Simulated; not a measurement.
Ti3Cl3: single-point calculation

Ti3Cl3, multiplicity 2, computed with UKS PBE-QIDH/STO-3G.

The geometry comes from this level: PBE-D4/def2-SVP. Figures and captions count atoms from 1; the log counts them from 0 in places.

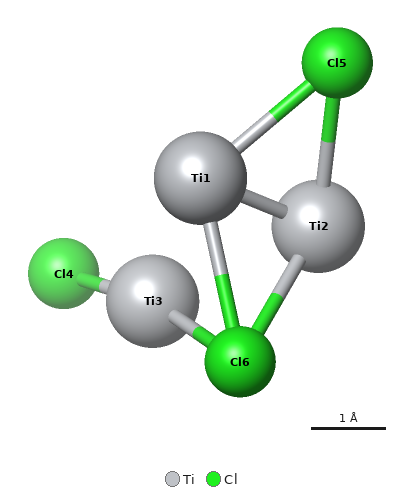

The structure (ball-and-stick view, seen at a tilt; atoms are numbered from 1 in the order of the input). Sticks mark near contacts. Bond lengths as drawn: Cl–Ti 2.24 to 2.57 Å and Ti–Ti 2.11 Å.

Summary:

| quantity | value |
| --- | --- |
| outcome | converged |
| total energy | −105741.3839 eV |
| mean-field energy | −105737.0961 eV |
| ⟨S²⟩ | 1.889 |
| SCF solution under orbital rotations | stable |
| largest force (length of the vector) | 5.714 eV/Å |
| dipole moment | 3.60 D |
| hardware | 4 threads of Arm Neoverse V1, 23 GiB of memory available, shared host |
| wall time | 20 s (CPU time 76 s) |
| peak memory | 0.44 GiB |

Notes:

⟨S²⟩ is 1.89 against 0.75 for a pure state: the solution is spin-contaminated.

The input:
```yaml
crystal:
  periodic: [false, false, false]
  atoms:
    - {symbol: Ti, position_ang: [0.602997, -0.577741, -1.080274]}
    - {symbol: Ti, position_ang: [-0.758858, -1.033125, 0.463398]}
    - {symbol: Ti, position_ang: [0.321643, 1.268440, 0.651173]}
    - {symbol: Cl, position_ang: [-0.669738, 3.259548, 0.378946]}
    - {symbol: Cl, position_ang: [-1.161082, -2.170337, -1.666276]}
    - {symbol: Cl, position_ang: [1.665038, -0.746775, 1.253043]}
basis:
  gaussian: {orbitals: STO-3G}
magnetization: {spin_polarized: true, initial_magnetization: 1}
hamiltonian: {xc: {name: PBE-QIDH}}
scf: {lower_state_search: off}
output: {forces: true}
```

Run as:
```bash
dft run in.yaml --threads 4 --pin off --events-out ev --progress --plain --max-ram 4787MiB
```

The program's output:
```
Functional definition: PBE-QIDH
  name "PBE-QIDH"
  cite "Brémond, Sancho-García, Pérez-Jiménez & Adamo, J. Chem. Phys. 141, 031101 (2014) doi:10.1063/1.4890314"
  cite "Perdew, Burke & Ernzerhof, Phys. Rev. Lett. 77, 3865 (1996) doi:10.1103/PhysRevLett.77.3865"
  parameter a = 3^(-1/3)
  parameter c = 1/3
  exchange = (1 - a)*pbe_x + a*exact_x
  correlation = (1 - c)*pbe_c + c*(mp2_os + mp2_ss)
these checks for a lower state are left out or cut short: starts, cluster_reference, orbital_swaps, neighbouring_geometries, increment
1033 factors; integrals over basis functions are off by at most 1.0e-4 eV
mean field evaluation 1: about -105731.7277 eV, gradient 2.0e1 eV
mean field evaluation 2: about -105731.7848 eV, gradient 2.0e1 eV
mean field evaluation 4: about -105736.3412 eV, gradient 5.4e0 eV
mean field evaluation 8: about -105736.7622 eV, gradient 4.5e-1 eV
mean field evaluation 16: about -105737.0955 eV, gradient 7.4e-2 eV
mean field -105737.09606146 eV, -3885.7666090808 hartree, gradient 2.1e-6 eV, S^2 1.889461; 0 other end points of the search recorded, 0 dependent functions left out
30 core orbitals not correlated: weight in the atoms' cores, before any rotation towards them, 1.000 or more for the frozen orbitals, at most 0.000 for the correlated occupied ones
reference -105737.09607059 eV, -3885.7666094163 hartree; 29, 28 occupied and 22, 23 virtual orbitals, 1033 factors
second order -12.86350918 eV of doubles, -0.00000000 eV of singles
the calculation of the forces begins
Total energy: -105741.38390698 eV, -3885.9241844974 hartree
Atom 0 at     0.602997    -0.577741    -1.080274 Å, force     3.848254     0.651043    -4.173756 eV/Å
Atom 1 at    -0.758858    -1.033125     0.463398 Å, force    -3.459903    -1.750670     4.146671 eV/Å
Atom 2 at     0.321643     1.268440     0.651173 Å, force    -0.894297     1.051045    -0.413983 eV/Å
Atom 3 at    -0.669738     3.259548     0.378946 Å, force     0.775609    -1.196130     0.312357 eV/Å
Atom 4 at    -1.161082    -2.170337    -1.666276 Å, force    -0.012064     0.696777     0.198168 eV/Å
Atom 5 at     1.665038    -0.746775     1.253043 Å, force    -0.257599     0.547935    -0.069457 eV/Å
Dipole moment:     0.390072    -0.619675     0.158304 e Å
Checks for a lower state left out: starts, cluster_reference, orbital_swaps, neighbouring_geometries, increment
```

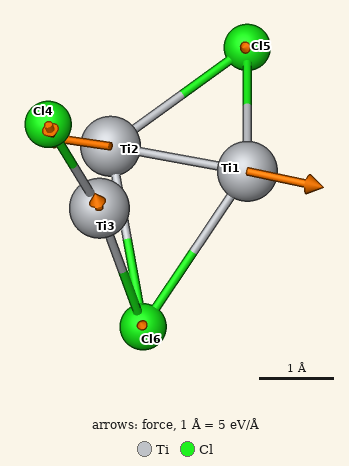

Forces on the atoms as orange arrows (ball-and-stick view, seen at a tilt; atoms are numbered from 1 in the order of the input). The largest act on Ti1 (5.71 eV/Å); Ti2 (5.68 eV/Å). The geometry is not a stationary point of this energy.

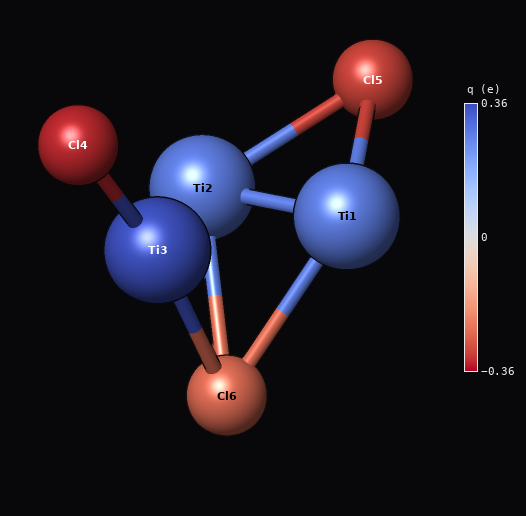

Mulliken charges, as the colour of each atom (ball-and-stick view, seen at a tilt; atoms are numbered from 1 in the order of the input; Mulliken charges depend strongly on the basis). By element: Ti +0.27 to +0.34 and Cl −0.33 to −0.25 e.
